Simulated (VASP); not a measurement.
# Band structure of CdO, by element

Monteponite (CdO) in the cubic space group Fm3̄m, a = 4.695 Å. A PBE calculation by VASP (a plane-wave cutoff of 460 eV and 8 × 8 × 8 k-points). The size of the dots shows how much of each state lies on each element, as shares of the weight projected on atoms.

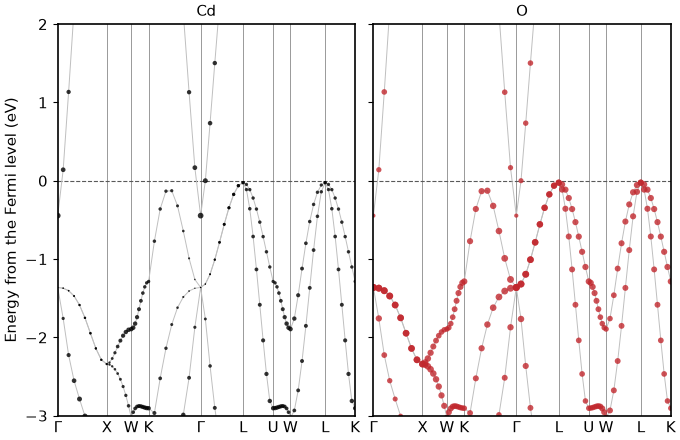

Within 0.3 eV of the Fermi level the states on these lines have 75 % of their weight on O and 25 % on Cd. The run leaves out spin–orbit coupling, which splits some of these bands by up to a few tenths of an eV.

The run (VASP, SCF and bands, PBE, CdO, 2 atoms, k-mesh 8×8×8, cutoff 460 eV) took 11 s on 4 MPI ranks of AMD EPYC 7R43 (Zen 3), shared host.
